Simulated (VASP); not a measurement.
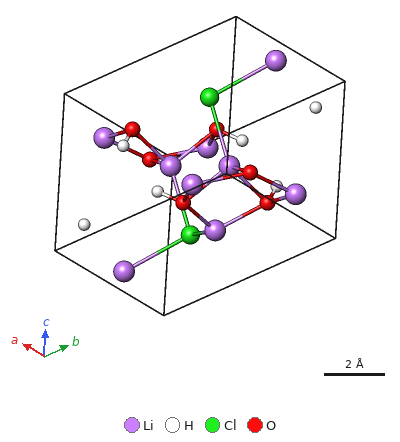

*The structure as given in the input (ball-and-stick view of the cell of the calculation, seen at an oblique angle).*

# Molecular dynamics of Li7H6Cl2O6 (charge −1) (part 1 of 7)

Li7H6Cl2O6 (defect cell, 21 atoms in the cell, total charge −1), computed with Kohn-Sham DFT of a periodic cell, PBE, VASP PAW PBE potentials, recommended, no spin polarisation (VASP 6.6.1).

The structure derives from a Materials Project entry. It belongs to a series of runs on one base structure; here: dynamics from the start.

## INCAR
```
SYSTEM = Li7H6Cl2O6
  ALGO = Normal
  ANDERSEN_PROB = 0.0
  EDIFF = 1E-5
  ENCUT = 520
  GGA = PE
  IBRION = 0
  ISIF = 2
  ISMEAR = -1
  ISYM = 0
  LASPH = .TRUE.
  LCHARG = .TRUE.
  LREAL = Auto
  LWAVE = .FALSE.
  MDALGO = 1
  NBANDS = 54
  NELECT = 78.0
  NELM = 100
  NELMIN = 4
  NSW = 40
  POTIM = 1.5
  PREC = Accurate
  RANDOM_SEED = 324674 0 0
  SIGMA = 0.05
  TEBEG = 2400.0
  TEEND = 2400.0
```

## KPOINTS
```
k-points
0
G
  2 2 2
  0 0 0
```

## POSCAR
```
Li7H6Cl2O6
1.0
    5.5667400000      0.0000000000      0.0000000000
    0.0000000000      7.6280150000      0.0000000000
   -0.4892020000      0.0000000000      6.3831110000
Li H Cl O
7 6 2 6
Direct
    0.9280980000      0.7500000000      0.0822420000
    0.0719020000      0.2500000000      0.9177580000
    0.6095110000      0.7500000000      0.3316900000
    0.3904890000      0.2500000000      0.6683100000
    0.3533150000      0.5154580000      0.1431450000
    0.6466850000      0.0154580000      0.8568550000
    0.3533150000      0.9845420000      0.1431450000
    0.1785630000      0.7500000000      0.3810030000
    0.8214370000      0.2500000000      0.6189970000
    0.1917250000      0.5358440000      0.7716340000
    0.8082750000      0.0358440000      0.2283660000
    0.8082750000      0.4641560000      0.2283660000
    0.1917250000      0.9641560000      0.7716340000
    0.8218470000      0.7500000000      0.6824430000
    0.1781530000      0.2500000000      0.3175570000
    0.2516580000      0.7500000000      0.2459490000
    0.7483420000      0.2500000000      0.7540510000
    0.7106320000      0.5548600000      0.1529620000
    0.2893680000      0.0548600000      0.8470380000
    0.2893680000      0.4451400000      0.8470380000
    0.7106320000      0.9451400000      0.1529620000
```

Hardware: 1 thread of Intel Xeon (Granite Rapids), 64 GiB of memory available, shared host.

Launched with:
```bash
cat potpaw_PBE.64/Li_sv/POTCAR potpaw_PBE.64/H/POTCAR potpaw_PBE.64/Cl/POTCAR potpaw_PBE.64/O/POTCAR > POTCAR
mpirun -np 1 vasp_std > vasp.out
```

## OSZICAR
```
N       E                     dE             d eps       ncg     rms          rms(c)
DAV:   1     0.664096223219E+03    0.66410E+03   -0.35181E+04   864   0.143E+03
DAV:   2    -0.208766911448E+02   -0.68497E+03   -0.64278E+03  1024   0.363E+02
DAV:   3    -0.106155377592E+03   -0.85279E+02   -0.84760E+02  1138   0.126E+02
DAV:   4    -0.114401660102E+03   -0.82463E+01   -0.81974E+01  1624   0.354E+01
DAV:   5    -0.115767939783E+03   -0.13663E+01   -0.13657E+01  1248   0.854E+00    0.211E+01
DAV:   6    -0.997116192258E+02    0.16056E+02   -0.58613E+01   980   0.274E+01    0.796E+00
DAV:   7    -0.993951035403E+02    0.31652E+00   -0.43174E+00  1264   0.680E+00    0.533E+00
DAV:   8    -0.990204306213E+02    0.37467E+00   -0.12965E+00  1024   0.555E+00    0.142E+00
DAV:   9    -0.989750469933E+02    0.45384E-01   -0.28468E-01  1136   0.248E+00    0.502E-01
DAV:  10    -0.989917658528E+02   -0.16719E-01   -0.36486E-02   984   0.769E-01    0.314E-01
DAV:  11    -0.989937247546E+02   -0.19589E-02   -0.51046E-03  1240   0.269E-01    0.167E-01
DAV:  12    -0.989958611774E+02   -0.21364E-02   -0.29704E-03   960   0.230E-01    0.374E-02
DAV:  13    -0.989959492866E+02   -0.88109E-04   -0.23470E-04  1408   0.623E-02    0.216E-02
DAV:  14    -0.989960095527E+02   -0.60266E-04   -0.83230E-05   960   0.402E-02    0.109E-02
DAV:  15    -0.989960138488E+02   -0.42961E-05   -0.68747E-06   856   0.142E-02
      1 T=  2410. E= -.92764708E+02 F= -.98996014E+02 E0= -.98996014E+02  EK= 0.62313E+01 SP= 0.00E+00 SK= 0.00E+00
       N       E                     dE             d eps       ncg     rms          rms(c)
DAV:   1    -0.984253979871E+02    0.57061E+00   -0.11276E+02   864   0.538E+01    0.204E+00
DAV:   2    -0.987277460795E+02   -0.30235E+00   -0.33763E+00  1092   0.713E+00    0.112E+00
DAV:   3    -0.987443633253E+02   -0.16617E-01   -0.26895E-01  1400   0.189E+00    0.680E-01
DAV:   4    -0.987437984120E+02    0.56491E-03   -0.17113E-02  1146   0.649E-01    0.351E-01
DAV:   5    -0.987438784050E+02   -0.79993E-04   -0.41098E-03  1072   0.339E-01    0.708E-02
DAV:   6    -0.987440429807E+02   -0.16458E-03   -0.17589E-03  1312   0.171E-01    0.503E-02
DAV:   7    -0.987440547366E+02   -0.11756E-04   -0.93102E-05  1168   0.424E-02    0.323E-02
DAV:   8    -0.987440704253E+02   -0.15689E-04   -0.41945E-05   928   0.350E-02    0.923E-03
DAV:   9    -0.987440726721E+02   -0.22469E-05   -0.60943E-06   736   0.153E-02
      2 T=  2333. E= -.92713409E+02 F= -.98744073E+02 E0= -.98744073E+02  EK= 0.60307E+01 SP= 0.00E+00 SK= 0.00E+00
       N       E                     dE             d eps       ncg     rms          rms(c)
DAV:   1    -0.985238174148E+02    0.22025E+00   -0.12826E+01   864   0.220E+01    0.145E+00
DAV:   2    -0.985983571637E+02   -0.74540E-01   -0.10518E+00  1000   0.506E+00    0.757E-01
DAV:   3    -0.986036786136E+02   -0.53214E-02   -0.97746E-02  1344   0.131E+00    0.419E-01
DAV:   4    -0.986035875686E+02    0.91045E-04   -0.11124E-02  1088   0.529E-01    0.237E-01
DAV:   5    -0.986035984180E+02   -0.10849E-04   -0.16247E-03   968   0.213E-01    0.718E-02
DAV:   6    -0.986035818953E+02    0.16523E-04   -0.71280E-04  1136   0.130E-01    0.217E-02
DAV:   7    -0.986035882781E+02   -0.63828E-05   -0.56522E-05  1000   0.335E-02
      3 T=  2270. E= -.92733995E+02 F= -.98603588E+02 E0= -.98603588E+02  EK= 0.58696E+01 SP= 0.00E+00 SK= 0.00E+00
       N       E                     dE             d eps       ncg     rms          rms(c)
DAV:   1    -0.983558109306E+02    0.24777E+00   -0.28379E+00   904   0.150E+01    0.620E-01
DAV:   2    -0.984191769179E+02   -0.63366E-01   -0.63945E-01   926   0.409E+00    0.401E-01
DAV:   3    -0.984214325582E+02   -0.22556E-02   -0.24484E-02  1432   0.567E-01    0.256E-01
DAV:   4    -0.984219551134E+02   -0.52256E-03   -0.10489E-03  1088   0.163E-01    0.120E-01
DAV:   5    -0.984221407866E+02   -0.18567E-03   -0.26779E-04   992   0.938E-02    0.241E-02
DAV:   6    -0.984221468055E+02   -0.60189E-05   -0.77753E-05  1120   0.426E-02
      4 T=  2190. E= -.92761535E+02 F= -.98422147E+02 E0= -.98422147E+02  EK= 0.56606E+01 SP= 0.00E+00 SK= 0.00E+00
       N       E                     dE             d eps       ncg     rms          rms(c)
DAV:   1    -0.976502451135E+02    0.77190E+00   -0.93476E+00   864   0.203E+01    0.792E-01
DAV:   2    -0.977617472637E+02   -0.11150E+00   -0.11472E+00   958   0.509E+00    0.440E-01
DAV:   3    -0.977679735574E+02   -0.62263E-02   -0.67079E-02  1464   0.936E-01    0.275E-01
DAV:   4    -0.977685016942E+02   -0.52814E-03   -0.16182E-03  1030   0.204E-01    0.154E-01
DAV:   5    -0.977688113504E+02   -0.30966E-03   -0.36373E-04  1008   0.112E-01    0.401E-02
DAV:   6    -0.977688562255E+02   -0.44875E-04   -0.17154E-04  1284   0.549E-02    0.259E-02
DAV:   7    -0.977688536063E+02    0.26192E-05   -0.69354E-06   600   0.142E-02
      5 T=  1954. E= -.92716367E+02 F= -.97768854E+02 E0= -.97768854E+02  EK= 0.50525E+01 SP= 0.00E+00 SK= 0.00E+00
       N       E                     dE             d eps       ncg     rms          rms(c)
DAV:   1    -0.971761499494E+02    0.59271E+00   -0.56686E+00   864   0.170E+01    0.806E-01
DAV:   2    -0.972540017843E+02   -0.77852E-01   -0.82845E-01  1004   0.433E+00    0.506E-01
DAV:   3    -0.972574301939E+02   -0.34284E-02   -0.49854E-02  1368   0.896E-01    0.288E-01
DAV:   4    -0.972577115342E+02   -0.28134E-03   -0.28720E-03  1144   0.270E-01    0.165E-01
DAV:   5    -0.972579497226E+02   -0.23819E-03   -0.60660E-04   976   0.135E-01    0.370E-02
DAV:   6    -0.972579525499E+02   -0.28273E-05   -0.25234E-04  1064   0.749E-02    0.177E-02
DAV:   7    -0.972579533470E+02   -0.79716E-06   -0.17689E-05   784   0.192E-02
      6 T=  1756. E= -.92719485E+02 F= -.97257953E+02 E0= -.97257953E+02  EK= 0.45385E+01 SP= 0.00E+00 SK= 0.00E+00
       N       E                     dE             d eps       ncg     rms          rms(c)
DAV:   1    -0.967817829043E+02    0.47617E+00   -0.19692E+00   928   0.126E+01    0.450E-01
DAV:   2    -0.968339149821E+02   -0.52132E-01   -0.52646E-01   948   0.350E+00    0.373E-01
DAV:   3    -0.968350764544E+02   -0.11615E-02   -0.20069E-02  1392   0.511E-01    0.274E-01
DAV:   4    -0.968352708828E+02   -0.19443E-03   -0.13191E-03  1128   0.174E-01    0.139E-01
DAV:   5    -0.968354541157E+02   -0.18323E-03   -0.36875E-04  1032   0.964E-02    0.278E-02
DAV:   6    -0.968354717214E+02   -0.17606E-04   -0.66270E-05  1136   0.326E-02    0.137E-02
DAV:   7    -0.968354709292E+02    0.79224E-06   -0.51902E-06   576   0.122E-02
      7 T=  1576. E= -.92762449E+02 F= -.96835471E+02 E0= -.96835471E+02  EK= 0.40730E+01 SP= 0.00E+00 SK= 0.00E+00
       N       E                     dE             d eps       ncg     rms          rms(c)
DAV:   1    -0.960204114629E+02    0.81506E+00   -0.32186E+00   864   0.135E+01    0.563E-01
DAV:   2    -0.960961776389E+02   -0.75766E-01   -0.77598E-01   918   0.408E+00    0.403E-01
DAV:   3    -0.960999101152E+02   -0.37325E-02   -0.49864E-02  1440   0.804E-01    0.326E-01
DAV:   4    -0.960997211024E+02    0.18901E-03   -0.11337E-03  1050   0.168E-01    0.231E-01
DAV:   5    -0.960999311323E+02   -0.21003E-03   -0.87331E-04  1112   0.155E-01    0.574E-02
DAV:   6    -0.960999779346E+02   -0.46802E-04   -0.41194E-04  1128   0.809E-02    0.417E-02
DAV:   7    -0.960999810496E+02   -0.31151E-05   -0.46166E-05  1080   0.250E-02
      8 T=  1327. E= -.92668174E+02 F= -.96099981E+02 E0= -.96099981E+02  EK= 0.34318E+01 SP= 0.00E+00 SK= 0.00E+00
       N       E                     dE             d eps       ncg     rms          rms(c)
DAV:   1    -0.960771726897E+02    0.22805E-01   -0.91723E+00   870   0.170E+01    0.153E+00
DAV:   2    -0.961058567949E+02   -0.28684E-01   -0.71382E-01  1068   0.397E+00    0.771E-01
DAV:   3    -0.961075829774E+02   -0.17262E-02   -0.76127E-02  1256   0.115E+00    0.418E-01
DAV:   4    -0.961070550702E+02    0.52791E-03   -0.77578E-03  1160   0.436E-01    0.200E-01
DAV:   5    -0.961069305541E+02    0.12452E-03   -0.13581E-03   968   0.187E-01    0.441E-02
DAV:   6    -0.961069446988E+02   -0.14145E-04   -0.45872E-04  1104   0.947E-02    0.242E-02
DAV:   7    -0.961069482557E+02   -0.35569E-05   -0.33977E-05   896   0.260E-02
      9 T=  1304. E= -.92735498E+02 F= -.96106948E+02 E0= -.96106948E+02  EK= 0.33714E+01 SP= 0.00E+00 SK= 0.00E+00
       N       E                     dE             d eps       ncg     rms          rms(c)
DAV:   1    -0.962094267154E+02   -0.10248E+00   -0.14218E+00   864   0.101E+01    0.525E-01
DAV:   2    -0.962434595390E+02   -0.34033E-01   -0.36272E-01   926   0.302E+00    0.354E-01
DAV:   3    -0.962441333746E+02   -0.67384E-03   -0.17005E-02  1424   0.508E-01    0.224E-01
DAV:   4    -0.962442074116E+02   -0.74037E-04   -0.75991E-04  1042   0.133E-01    0.121E-01
DAV:   5    -0.962442948164E+02   -0.87405E-04   -0.35350E-04  1016   0.104E-01    0.209E-02
DAV:   6    -0.962443002936E+02   -0.54772E-05   -0.71897E-05  1026   0.381E-02
     10 T=  1356. E= -.92739266E+02 F= -.96244300E+02 E0= -.96244300E+02  EK= 0.35050E+01 SP= 0.00E+00 SK= 0.00E+00
       N       E                     dE             d eps       ncg     rms          rms(c)
DAV:   1    -0.962232485148E+02    0.21046E-01   -0.75783E+00   864   0.161E+01    0.726E-01
DAV:   2    -0.962806333893E+02   -0.57385E-01   -0.62604E-01   900   0.362E+00    0.447E-01
DAV:   3    -0.962826741806E+02   -0.20408E-02   -0.42377E-02  1440   0.790E-01    0.279E-01
DAV:   4    -0.962827368302E+02   -0.62650E-04   -0.16476E-03  1072   0.199E-01    0.146E-01
DAV:   5    -0.962828741849E+02   -0.13735E-03   -0.68346E-04   984   0.139E-01    0.288E-02
DAV:   6    -0.962828948259E+02   -0.20641E-04   -0.15128E-04  1088   0.535E-02    0.219E-02
DAV:   7    -0.962828940011E+02    0.82483E-06   -0.84524E-06   608   0.145E-02
     11 T=  1384. E= -.92705778E+02 F= -.96282894E+02 E0= -.96282894E+02  EK= 0.35771E+01 SP= 0.00E+00 SK= 0.00E+00
       N       E                     dE             d eps       ncg     rms          rms(c)
DAV:   1    -0.966043139221E+02   -0.32142E+00   -0.26098E+00   864   0.122E+01    0.708E-01
DAV:   2    -0.966503522596E+02   -0.46038E-01   -0.51037E-01   978   0.339E+00    0.397E-01
DAV:   3    -0.966523219817E+02   -0.19697E-02   -0.29646E-02  1400   0.683E-01    0.239E-01
DAV:   4    -0.966524099407E+02   -0.87959E-04   -0.18511E-03  1144   0.218E-01    0.130E-01
DAV:   5    -0.966524820424E+02   -0.72102E-04   -0.40269E-04   984   0.110E-01    0.298E-02
DAV:   6    -0.966524836922E+02   -0.16498E-05   -0.15730E-04  1032   0.585E-02    0.155E-02
DAV:   7    -0.966524836180E+02    0.74255E-07   -0.81069E-06   576   0.141E-02
     12 T=  1513. E= -.92741874E+02 F= -.96652484E+02 E0= -.96652484E+02  EK= 0.39106E+01 SP= 0.00E+00 SK= 0.00E+00
       N       E                     dE             d eps       ncg     rms          rms(c)
DAV:   1    -0.967932543195E+02   -0.14077E+00   -0.65177E-01   920   0.101E+01    0.392E-01
DAV:   2    -0.968310435469E+02   -0.37789E-01   -0.38518E-01   924   0.308E+00    0.304E-01
DAV:   3    -0.968313309975E+02   -0.28745E-03   -0.10224E-02  1400   0.394E-01    0.210E-01
DAV:   4    -0.968313287201E+02    0.22774E-05   -0.14478E-03  1088   0.187E-01    0.922E-02
DAV:   5    -0.968313774033E+02   -0.48683E-04   -0.13718E-04  1120   0.580E-02    0.449E-02
DAV:   6    -0.968314053807E+02   -0.27977E-04   -0.40606E-05   952   0.342E-02    0.753E-03
DAV:   7    -0.968314053077E+02    0.73064E-07   -0.57908E-06   576   0.144E-02
     13 T=  1571. E= -.92770912E+02 F= -.96831405E+02 E0= -.96831405E+02  EK= 0.40605E+01 SP= 0.00E+00 SK= 0.00E+00
       N       E                     dE             d eps       ncg     rms          rms(c)
DAV:   1    -0.965190744245E+02    0.31233E+00   -0.64674E+00   864   0.169E+01    0.727E-01
DAV:   2    -0.965912682512E+02   -0.72194E-01   -0.74693E-01   918   0.403E+00    0.457E-01
DAV:   3    -0.965949443676E+02   -0.36761E-02   -0.51088E-02  1416   0.841E-01    0.317E-01
DAV:   4    -0.965952897998E+02   -0.34543E-03   -0.17925E-03  1042   0.217E-01    0.198E-01
DAV:   5    -0.965958743954E+02   -0.58460E-03   -0.53622E-04  1088   0.124E-01    0.471E-02
DAV:   6    -0.965959418677E+02   -0.67472E-04   -0.17131E-04  1256   0.519E-02    0.229E-02
DAV:   7    -0.965959424661E+02   -0.59840E-06   -0.21966E-05   872   0.192E-02
     14 T=  1513. E= -.92683428E+02 F= -.96595942E+02 E0= -.96595942E+02  EK= 0.39125E+01 SP= 0.00E+00 SK= 0.00E+00
       N       E                     dE             d eps       ncg     rms          rms(c)
DAV:   1    -0.967134061663E+02   -0.11746E+00   -0.76651E+00   864   0.183E+01    0.102E+00
DAV:   2    -0.967925406869E+02   -0.79135E-01   -0.87298E-01  1012   0.416E+00    0.591E-01
DAV:   3    -0.968001195522E+02   -0.75789E-02   -0.88392E-02  1408   0.112E+00    0.349E-01
DAV:   4    -0.968007023469E+02   -0.58279E-03   -0.25646E-03  1088   0.251E-01    0.193E-01
DAV:   5    -0.968010951659E+02   -0.39282E-03   -0.75297E-04  1096   0.144E-01    0.330E-02
DAV:   6    -0.968011200771E+02   -0.24911E-04   -0.22768E-04  1272   0.596E-02    0.195E-02
DAV:   7    -0.968011210743E+02   -0.99720E-06   -0.85212E-06   584   0.145E-02
     15 T=  1561. E= -.92765251E+02 F= -.96801121E+02 E0= -.96801121E+02  EK= 0.40359E+01 SP= 0.00E+00 SK= 0.00E+00
       N       E                     dE             d eps       ncg     rms          rms(c)
DAV:   1    -0.965698943907E+02    0.23123E+00   -0.19161E+00   864   0.115E+01    0.586E-01
DAV:   2    -0.966155574780E+02   -0.45663E-01   -0.48622E-01   956   0.342E+00    0.357E-01
DAV:   3    -0.966173984091E+02   -0.18409E-02   -0.29381E-02  1392   0.639E-01    0.226E-01
DAV:   4    -0.966174893603E+02   -0.90951E-04   -0.95404E-04  1072   0.157E-01    0.136E-01
DAV:   5    -0.966176597975E+02   -0.17044E-03   -0.34474E-04  1088   0.104E-01    0.272E-02
DAV:   6    -0.966176731535E+02   -0.13356E-04   -0.11330E-04  1168   0.445E-02    0.171E-02
DAV:   7    -0.966176716800E+02    0.14735E-05   -0.68854E-06   576   0.129E-02
     16 T=  1505. E= -.92727496E+02 F= -.96617672E+02 E0= -.96617672E+02  EK= 0.38902E+01 SP= 0.00E+00 SK= 0.00E+00
       N       E                     dE             d eps       ncg     rms          rms(c)
DAV:   1    -0.963370271468E+02    0.28065E+00   -0.90979E+00   864   0.181E+01    0.849E-01
DAV:   2    -0.963992358983E+02   -0.62209E-01   -0.69983E-01   962   0.378E+00    0.504E-01
DAV:   3    -0.964031929341E+02   -0.39570E-02   -0.62870E-02  1392   0.970E-01    0.318E-01
DAV:   4    -0.964034562850E+02   -0.26335E-03   -0.22468E-03  1056   0.242E-01    0.185E-01
DAV:   5    -0.964038694731E+02   -0.41319E-03   -0.73761E-04  1072   0.157E-01    0.356E-02
DAV:   6    -0.964039030908E+02   -0.33618E-04   -0.28541E-04  1224   0.677E-02    0.254E-02
DAV:   7    -0.964038997677E+02    0.33231E-05   -0.17669E-05   736   0.183E-02
     17 T=  1432. E= -.92700825E+02 F= -.96403900E+02 E0= -.96403900E+02  EK= 0.37031E+01 SP= 0.00E+00 SK= 0.00E+00
       N       E                     dE             d eps       ncg     rms          rms(c)
DAV:   1    -0.964820794160E+02   -0.78176E-01   -0.13720E+00   864   0.105E+01    0.530E-01
DAV:   2    -0.965165877920E+02   -0.34508E-01   -0.36068E-01   992   0.299E+00    0.327E-01
DAV:   3    -0.965178039391E+02   -0.12161E-02   -0.18935E-02  1384   0.530E-01    0.193E-01
DAV:   4    -0.965179977073E+02   -0.19377E-03   -0.71721E-04  1112   0.135E-01    0.110E-01
DAV:   5    -0.965181112214E+02   -0.11351E-03   -0.24745E-04   968   0.879E-02    0.210E-02
DAV:   6    -0.965181132313E+02   -0.20099E-05   -0.59251E-05  1120   0.359E-02
     18 T=  1457. E= -.92750535E+02 F= -.96518113E+02 E0= -.96518113E+02  EK= 0.37676E+01 SP= 0.00E+00 SK= 0.00E+00
       N       E                     dE             d eps       ncg     rms          rms(c)
DAV:   1    -0.962768035434E+02    0.24131E+00   -0.89347E-01   880   0.102E+01    0.459E-01
DAV:   2    -0.963182663477E+02   -0.41463E-01   -0.42585E-01   952   0.319E+00    0.355E-01
DAV:   3    -0.963187327246E+02   -0.46638E-03   -0.15452E-02  1416   0.472E-01    0.241E-01
DAV:   4    -0.963186976849E+02    0.35040E-04   -0.87991E-04  1064   0.150E-01    0.136E-01
DAV:   5    -0.963187960568E+02   -0.98372E-04   -0.24593E-04  1016   0.823E-02    0.408E-02
DAV:   6    -0.963188227274E+02   -0.26671E-04   -0.67710E-05  1136   0.360E-02    0.133E-02
DAV:   7    -0.963188230087E+02   -0.28131E-06   -0.10045E-05   576   0.176E-02
     19 T=  1382. E= -.92745251E+02 F= -.96318823E+02 E0= -.96318823E+02  EK= 0.35736E+01 SP= 0.00E+00 SK= 0.00E+00
       N       E                     dE             d eps       ncg     rms          rms(c)
DAV:   1    -0.959329774621E+02    0.38585E+00   -0.12809E+01   864   0.213E+01    0.894E-01
DAV:   2    -0.960059396583E+02   -0.72962E-01   -0.77374E-01  1052   0.383E+00    0.522E-01
DAV:   3    -0.960106227627E+02   -0.46831E-02   -0.58571E-02  1320   0.913E-01    0.356E-01
DAV:   4    -0.960113154318E+02   -0.69267E-03   -0.21641E-03  1066   0.227E-01    0.218E-01
DAV:   5    -0.960121989731E+02   -0.88354E-03   -0.89772E-04  1088   0.176E-01    0.336E-02
DAV:   6    -0.960122220985E+02   -0.23125E-04   -0.27102E-04  1200   0.680E-02    0.247E-02
DAV:   7    -0.960122195180E+02    0.25805E-05   -0.17790E-05   720   0.194E-02
     20 T=  1282. E= -.92697695E+02 F= -.96012220E+02 E0= -.96012220E+02  EK= 0.33145E+01 SP= 0.00E+00 SK= 0.00E+00
       N       E                     dE             d eps       ncg     rms          rms(c)
DAV:   1    -0.960159022973E+02   -0.36802E-02   -0.19299E+00   880   0.108E+01    0.640E-01
DAV:   2    -0.960491877400E+02   -0.33285E-01   -0.37730E-01   996   0.300E+00    0.396E-01
```

The PBE dynamics run behind this (21 atoms in its input) took 23 min of wall time on one MPI rank of Intel Xeon 6975P-C (Granite Rapids). The machine was shared, so the time is rough.
